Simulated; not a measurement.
**H_C in SiC (F-43m): charge-transition levels and formation energies**

Wanted: the transition levels of a hydrogen on a lattice site in SiC (F-43m), from a cell of 54 host atoms with 1 C taken out and 1 H put in.

Program: an electronic-structure code. Level of theory: place-levels on r2SCAN runs: charge-transition levels and formation energies with image-charge correction and potential alignment at the atomic sites; PAW set soft_1. Results are calculated unless marked as measured.

The experiments to compare with:

For SiC, cubic 3C zincblende (literature value), “Insight into the structural, elastic and electronic properties of a new orthorhombic 6O-SiC polytype” (2020, pmc:7200658) quotes earlier work: band gap (indirect gap) 2.4 eV [literature value; measurement temperature and method not stated].

Report form: the programs' logs are mostly left out.

## (1) Starting point

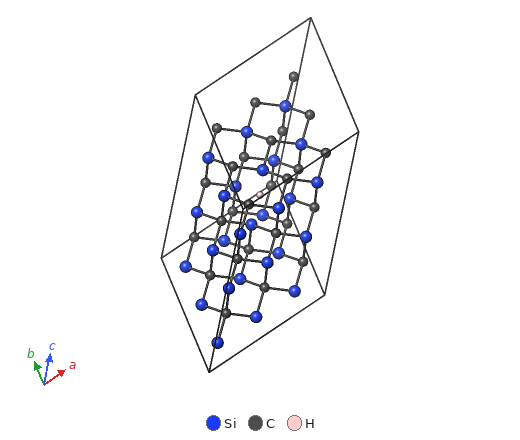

Start, viewed from a free direction; silicon blue, carbon dark grey, hydrogen pink.

The cell holds 54 atoms: 27 Si, 26 C and 1 H. Its edges and angles: a = 9.242 Å, b = 9.242 Å, c = 9.242 Å, α = 60.0°, β = 60.0°, γ = 60.0°. It derives from SiC (space group F-43m). Nearest the centre at fractional (0.417, 0.417, 0.417): H28 at 0.00 Å, Si29 at 1.89 Å, Si33 at 1.89 Å, Si45 at 1.89 Å, Si27 at 1.89 Å, C46 at 3.08 Å, C34 at 3.08 Å, C16 at 3.08 Å.

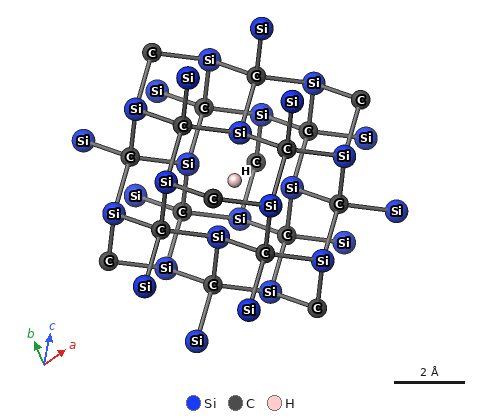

The atoms within 5 Å of the centre.

Screening for the image-charge correction: ε∞ = 7.06, ε0 = 10.43, computed on the host (DFPT, PBEsol, on the r2SCAN cell), and a cell off the functional's own equilibrium shifts the ionic part.

The cell's shortest repeat is 9.2 Å.

## (2) Charge states

A transition level is the Fermi level at which two charge states cost the same, so each charge needs its own total energy, at its own relaxed structure.

Random displacements of about 0.05 Å break the site symmetry at the start, so that the relaxation can reach a distorted minimum if there is one. Forces are taken on a 2×2×2 shifted mesh. The cell holds 1 electron more than the neutral one, with a uniform background that keeps it neutral on the whole.

The sampling was tested on the host first: at the k-points planned (1x1x1 shifted 0.25 0.25 0.25) its energy lies 0.119 eV an atom from the dense-mesh value, so the final energies take a denser sampling.

One of the inputs; charge, spin and start change from state to state.

qm1.relax/input.yaml reads:

```yaml
crystal:
  lattice:
    - [0.0, 6.53488873, 6.53488873]
    - [6.53488873, 0.0, 6.53488873]
    - [6.53488873, 6.53488873, 0.0]
  atoms:
    - { symbol: Si, position: [0.0, 0.0, 0.0] }
    - { symbol: C, position: [0.08333333, 0.08333333, 0.08333333] }
[... 7 atom lines left out ...]
    - { symbol: C, position: [0.08333333, 0.41666667, 0.41666667] }
[... 1 atom line left out ...]
    - { symbol: C, position: [0.08333333, 0.41666667, 0.75] }
[... 3 atom lines left out ...]
    - { symbol: C, position: [0.08333333, 0.75, 0.41666667] }
[... 5 atom lines left out ...]
    - { symbol: C, position: [0.41666667, 0.08333333, 0.41666667] }
[... 1 atom line left out ...]
    - { symbol: C, position: [0.41666667, 0.08333333, 0.75] }
[... 1 atom line left out ...]
    - { symbol: C, position: [0.41666667, 0.41666667, 0.08333333] }
    - { symbol: Si, position: [0.33333333, 0.33333333, 0.33333333] }
    - { symbol: H, position: [0.41666667, 0.41666667, 0.41666667] }
    - { symbol: Si, position: [0.33333333, 0.33333333, 0.66666667] }
    - { symbol: C, position: [0.41666667, 0.41666667, 0.75] }
[... 1 atom line left out ...]
    - { symbol: C, position: [0.41666667, 0.75, 0.08333333] }
    - { symbol: Si, position: [0.33333333, 0.66666667, 0.33333333] }
    - { symbol: C, position: [0.41666667, 0.75, 0.41666667] }
    - { symbol: Si, position: [0.33333333, 0.66666667, 0.66666667] }
[... 4 atom lines left out ...]
    - { symbol: C, position: [0.75, 0.08333333, 0.41666667] }
[... 3 atom lines left out ...]
    - { symbol: C, position: [0.75, 0.41666667, 0.08333333] }
    - { symbol: Si, position: [0.66666667, 0.33333333, 0.33333333] }
    - { symbol: C, position: [0.75, 0.41666667, 0.41666667] }
    - { symbol: Si, position: [0.66666667, 0.33333333, 0.66666667] }
[... 3 atom lines left out ...]
    - { symbol: Si, position: [0.66666667, 0.66666667, 0.33333333] }
[... 2 atom lines left out ...]
    - { symbol: C, position: [0.75, 0.75, 0.75] }
  host:
    repeats: [3, 3, 3]
    atoms:
      - { symbol: Si, position: [0.0, 0.0, 0.0] }
      - { symbol: C, position: [0.25, 0.25, 0.25] }
total_charge: -1
basis:
  ecutwfc: 500
  xc_grid: 2
hamiltonian:
  xc: r2scan
  pseudopotentials: { kind: paw, paw: { folder: soft_1 } }
kpoints:
  mp_grid: { grid: [2, 2, 2], shift: [0.5, 0.5, 0.5] }
scf:
  occupations: { method: fixed }
  max_iter: 100
output:
  forces: true
  charged_corrections:
    epsilon: 7.06
    static_epsilon: 10.43
    defect_position: [0.416667, 0.416667, 0.416667]
relax:
  f_tol: 0.02
  max_steps: 80
  random_displacement: { amplitude: 0.05, seed: 8309 }
checkpoint:
  write: "../qm1.relax.run"
  compress: false
  write_wavefunctions: true
  write_every: 100000
```

On the command line:

```sh
$ dft run input.yaml --threads 4 --pin off --max-ram 7536MiB --backend cpu --events-out ev --progress --plain --runs-dir out
```

The run of this state that the levels use, under r2SCAN:

qm1.point/input.yaml reads:

```yaml
crystal:
  checkpoint: "../qm1.relax.run"
  host: checkpoint
total_charge: -1
basis:
  ecutwfc: 500
  xc_grid: 2
hamiltonian:
  xc: r2scan
  pseudopotentials: { kind: paw, paw: { folder: soft_1 } }
kpoints:
  mp_grid: { grid: [2, 2, 2], shift: [0.5, 0.5, 0.5] }
scf:
  occupations: { method: fixed }
  max_iter: 100
output:
  forces: true
  eigenvalues: true
  charged_corrections:
    epsilon: 7.06
    static_epsilon: 10.43
    defect_position: [0.416667, 0.416667, 0.416667]
  eigenstates: { localisation: true }
  populations: true
  band_densities: [{ bands: [v1, v1] }, { bands: [c1, c1] }]
  write_density: true
  write_potential: true
  volumetric_format: npy
  elf: true
checkpoint:
  read: "../qm1.relax.run"
  write: "../qm1.point.run"
  compress: false
  write_wavefunctions: false
  write_every: 100000
```

Relaxations under r2SCAN at a 2×2×2 shifted mesh; times on 4 threads of Intel Xeon Platinum 8259CL at 2.50GHz (Skylake/Cascade Lake), shared host:

| charge | moment (μB) | occupations | outcome | steps | largest displacement against the far atoms (Å) | time |
| --- | --- | --- | --- | --- | --- | --- |
| −1 | 0 | fixed | converged | 16 | 0.97 | 3.7 min |
| 0 | 1 | fixed | converged | 13 | 0.99 | 8.2 min |
| +1 | 0 | fixed | converged | 13 | 1.03 | 2.8 min |
| +2 | 1 | fixed | converged | 19 | 0.66 | 12 min |
| +3 | 0 | fixed | converged | 11 | 0.28 | 2.5 min |
| +4 | 1 | fixed | converged | 15 | 0.28 | 9 min |
| −1 | 2 | fixed | converged | 16 | 1.07 | 9.4 min |

Single points under r2SCAN at a 2×2×2 shifted mesh; times on 4 threads of Intel Xeon Platinum 8259CL at 2.50GHz (Skylake/Cascade Lake), shared host:

| charge | moment (μB) | occupations | outcome | time |
| --- | --- | --- | --- | --- |
| −1 | 0 | fixed | converged | 17 s |
| 0 | 1 | fixed | converged | 39 s |
| +1 | 0 | fixed | converged | 17 s |
| +2 | 1 | fixed | converged | 37 s |
| +3 | 0 | fixed | converged | 15 s |
| +4 | 1 | fixed | converged | 37 s |
| −1 | 2 | fixed | converged | 43 s |

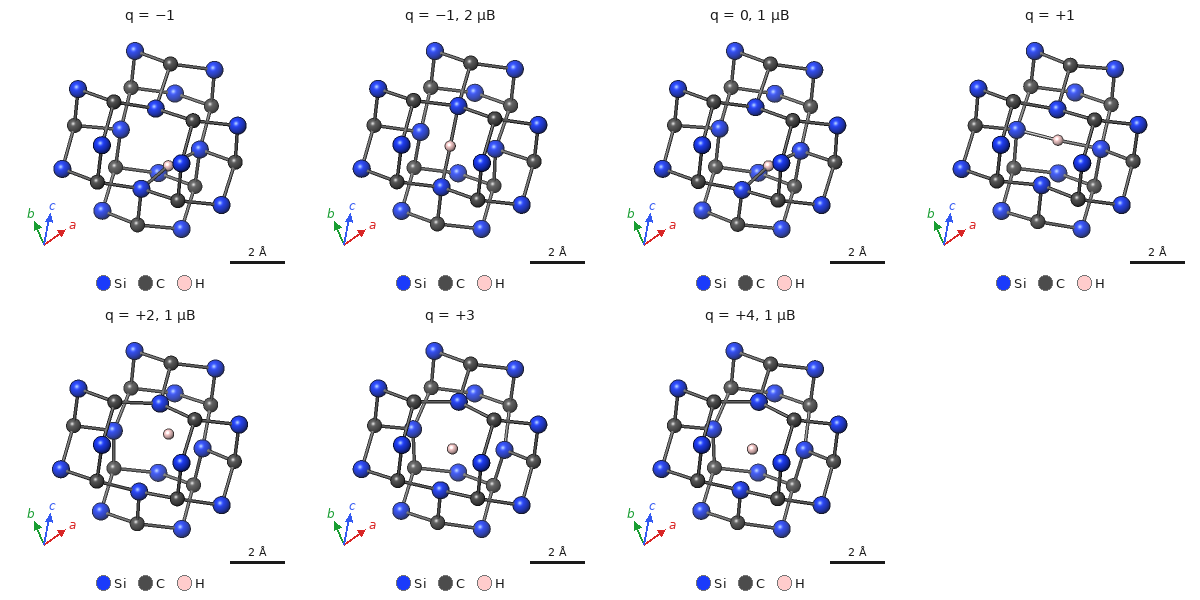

The structures near the centre after relaxation with r2SCAN, by charge.

Distances (Å) from H28 to the nearest atoms after relaxation with r2SCAN:

| charge | moment (μB) | 1. | 2. | 3. | 4. | 5. | 6. |
| --- | --- | --- | --- | --- | --- | --- | --- |
| −1 | 0 | Si 1.60 | Si 1.61 | Si 2.48 | Si 2.48 | C 2.53 | C 2.53 |
| −1 | 2 | Si 1.55 | Si 1.58 | C 2.47 | C 2.47 | C 2.48 | C 2.49 |
| 0 | 1 | Si 1.62 | Si 1.62 | C 2.53 | C 2.53 | C 2.53 | C 2.53 |
| +1 | 0 | Si 1.63 | Si 1.64 | C 2.49 | C 2.50 | C 2.50 | C 2.50 |
| +2 | 1 | Si 1.73 | Si 1.74 | Si 2.53 | Si 2.54 | C 2.67 | C 2.67 |
| +3 | 0 | Si 1.81 | Si 2.25 | Si 2.26 | Si 2.26 | C 2.88 | C 2.88 |
| +4 | 1 | Si 1.79 | Si 2.26 | Si 2.26 | Si 2.26 | C 2.87 | C 2.87 |

## (3) Placing the levels, r2SCAN

A charged cell interacts with its images and the background, and its potential has another zero than the host's. place-levels removes the first by a point-charge model, screened by the static dielectric constant since the ions have relaxed around the charge, and the second by comparing potentials at atoms far from the defect.

The host is a run of the defect-free crystal in the same cutoffs, grids and k-points, so that basis and sampling errors cancel in part in the differences. The host is run in a cell of 2 atoms on a matching mesh. Its band edges are searched through the zone by a band path, so the gap is smaller than, or equal to, that on the mesh. Chemical potentials are energies per atom of C (diamond) and H (H2 molecule), run with the same functional and cutoff. Carbon is taken as diamond, which semilocal functionals can put about 0.1 eV an atom over graphite.

levels.point.yaml reads:

```yaml
host:
  run: host.point.run
states: [qm1.point.run, q0_M1.point.run, qp1.point.run, qp2_M1.point.run, qp3.point.run, qp4_M1.point.run, qm1_M2.point.run]
geometry_from:
  qm1.point.run: qm1.relax.run
  q0_M1.point.run: q0_M1.relax.run
  qp1.point.run: qp1.relax.run
  qp2_M1.point.run: qp2_M1.relax.run
  qp3.point.run: qp3.relax.run
  qp4_M1.point.run: qp4_M1.relax.run
  qm1_M2.point.run: qm1_M2.relax.run
  host.point.run: host.relax.run
chemical_potentials:
  C:
    energy: -251.553391
    dataset: "<sha256 of the dataset>"
  H:
    energy: -15.945394
    dataset: "<sha256 of the dataset>"
epsilon: 7.06
static_epsilon: 10.43
vertical:
  - { from: qm1.point.run, to: qm1.point_neutral.run }
  - { from: qp1.point.run, to: qp1.point_neutral.run }
  - { from: qp2_M1.point.run, to: qp2_M1.point_neutral.run }
  - { from: qp3.point.run, to: qp3.point_neutral.run }
  - { from: qp4_M1.point.run, to: qp4_M1.point_neutral.run }
  - { from: qm1_M2.point.run, to: qm1_M2.point_neutral.run }
```

On the command line:

```sh
$ dft place-levels levels.point.yaml -- --threads 4 --pin off --max-ram 7536MiB
```

Wall time 1.1 s (4 threads of Intel Xeon Platinum 8259CL at 2.50GHz (Skylake/Cascade Lake), shared host).

Under r2SCAN the gap is 1.71 eV, (+4/+3) -0.02 (outside the gap) (with band filling), (+3/+2) 0.38, (+2/+1) 0.48, (+1/0) 1.62, (0/−1) 1.97 (outside the gap) (with band filling) eV.

Levels between the charges placed, in eV above the valence top:

|  | gap (eV) | (+4/+3) | (+3/+2) | (+2/+1) | (+1/0) | (0/−1) |
| --- | --- | --- | --- | --- | --- | --- |
| r2SCAN | 1.71 | -0.02 | 0.38 | 0.48 | 1.62 | 1.97 |

Corrections by state:

| charge | moment (μB) | image terms and alignment (eV) | band filling (eV) | ε used | over the lowest of its charge, as the program ranks them, band filling apart (eV) |
| --- | --- | --- | --- | --- | --- |
| +4 | 1.0 | 2.245 | -1.313 | 10.43 | 0.000 |
| +3 | 0.0 | 1.317 | - | 10.43 | 0.000 |
| +2 | 1.0 | 0.502 | - | 10.43 | 0.000 |
| +1 | 0.0 | 0.054 | - | 10.43 | 0.000 |
| 0 | 1.0 | 0.000 | - | - | 0.000 |
| −1 | 0.0 | 0.346 | -0.351 | 10.43 | 0.000 |
| −1 | 2.0 | 0.345 | - | 10.43 | 0.132 |

The charged structures listed were also run neutral, and place-levels reads from each pair, by the potential or the spins, how wide the charge is by which they differ; that can be the carrier of either run.

| charge | rms radius (Å) | spread where it is widest against the cell (Å) | wide from (Å) | reading |
| --- | --- | --- | --- | --- |
| +4 | 3.6 | 2.08 | 1.31 | wide |
| +3 | 3.0 | 1.77 | 1.31 | wide |
| +2 | 2.6 | 1.51 | 1.31 | wide |
| +1 | 2.7 | 1.80 | 1.31 | wide |
| −1 | 2.0 | 1.49 | 1.31 | wide |

The neutral runs of these pairs need not share the spin of the lowest neutral state, and very wide values only mean spread over the cell.

From the program's caveats on the states, each cut to its opening words:

- charge +4 (1 μB): it parts from the run at its places by a charge that spreads by about 2.1 Å along one vector (1.3 Å or more is wide), by its potential at epsilon 7.06, taken [...]
- charge +4 (1 μB): a band-filling correction moves a carrier to the host's band edge, which changes its energy by -1.313 eV
- charge +4 (1 μB): its alignment with the host at atomic sites is doubtful: the mean over the far sites moves by -0.2839 eV from their farther parts to their nearer, more than [...]
- charge +4 (1 μB), −1 (2 μB): filled levels lie above empty ones at the fixed electron count
- charge +4 (1 μB), +2 (1 μB), 0 (1 μB), −1 (2 μB): flagged: stability check not made
- charge +3, +1: it parts from the run at its places by a charge that spreads by about 1.8 Å along one vector (1.3 Å or more is wide), by its potential at epsilon 7.06, taken [...]
- charge +3: its alignment with the host at atomic sites is doubtful: the mean over the far sites moves by -0.3896 eV from their farther parts to their nearer, more than [...]
- charge +2 (1 μB), −1, −1 (2 μB): it parts from the run at its places by a charge that spreads by about 1.5 Å along one vector (1.3 Å or more is wide), by its potential at epsilon 7.06, taken [...]
- charge +2 (1 μB): its alignment with the host at atomic sites is doubtful: the mean over the far sites moves by -0.2450 eV from their farther parts to their nearer, more than [...]
- charge +1: its alignment with the host at atomic sites is doubtful: the mean over the far sites moves by -0.1274 eV from their farther parts to their nearer, more than [...]
- charge −1: a band-filling correction moves a carrier to the host's band edge, which changes its energy by -0.351 eV
- charge −1: its alignment with the host at atomic sites is doubtful: the mean over the far sites moves by +0.0808 eV from their farther parts to their nearer, more than [...]
- charge −1 (2 μB): its alignment with the host at atomic sites is doubtful: the mean over the far sites moves by +0.0929 eV from their farther parts to their nearer, more than [...]
- charge −1 (2 μB): its moments are held at its close (magnetization.spin_locking), by a field of 0.019 eV a Bohr magneton, and its energy and levels are of the state that this [...]

The host's formation energy from the elements is -0.356 eV per atom; it sets how far the chemical potentials can move.

Limit set by the element alone; other compounds of these elements are not counted. Chemical potentials from the elements' reference states: C 0.00 eV, Si -0.71 eV, H 0.00 eV. Formation energy by charge state (C-rich; gap 1.71 eV):

| charge | at valence top (eV) | at conduction bottom (eV) | correction included (eV) |
| --- | --- | --- | --- |
| +4 | 2.63 | 9.47 | 0.93 |
| +3 | 2.60 | 7.73 | 1.32 |
| +2 | 2.99 | 6.41 | 0.50 |
| +1 | 3.47 | 5.18 | 0.05 |
| 0 | 5.09 | 5.09 | 0.00 |
| −1 | 7.06 | 5.35 | 0.00 |

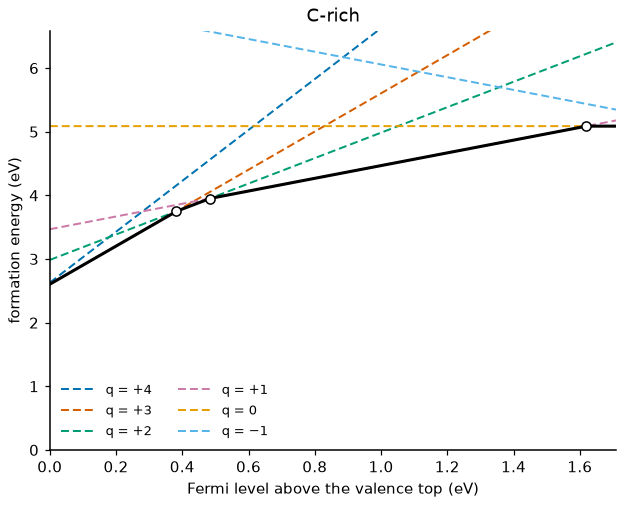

Formation energy against Fermi level; the thick line follows the lowest charge state and circles mark the transition levels.

Limit set by the element alone; other compounds of these elements are not counted. Chemical potentials from the elements' reference states: Si 0.00 eV, C -0.71 eV, H 0.00 eV. Formation energies (Si-rich), with the Fermi level at the valence top and at the conduction bottom (gap 1.71 eV):

| charge | at valence top (eV) | at conduction bottom (eV) | correction included (eV) |
| --- | --- | --- | --- |
| +4 | 1.92 | 8.76 | 0.93 |
| +3 | 1.89 | 7.02 | 1.32 |
| +2 | 2.27 | 5.69 | 0.50 |
| +1 | 2.76 | 4.47 | 0.05 |
| 0 | 4.38 | 4.38 | 0.00 |
| −1 | 6.35 | 4.64 | 0.00 |

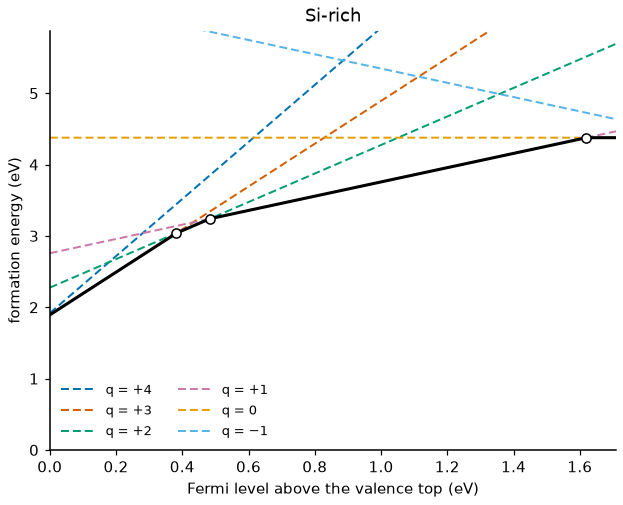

Formation energy against Fermi level; the thick line follows the lowest charge state and circles mark the transition levels.

(Part 1 of 2 ends here.)

[Logs are printed without paths, hosts, clocks, repeated set-up lines and the standing remarks that a program may print on its own settings, such as how far it seeks lower states.]

[Hosts, paths, dates, database ids (printed as entryN), source tags and the programs' standing remarks are cut or masked in the printed files.]

[Where a table of states has a column of steps, it counts the stored structures, which are thinned; the runs took as many ionic steps or more.]

[A defect's name tells the site on which it was built; relaxed atoms can leave that site.]

[For some hosts the program warned that the k-mesh of the response run may be too coarse for force constants and the static dielectric constant; such warnings are not shown here.]
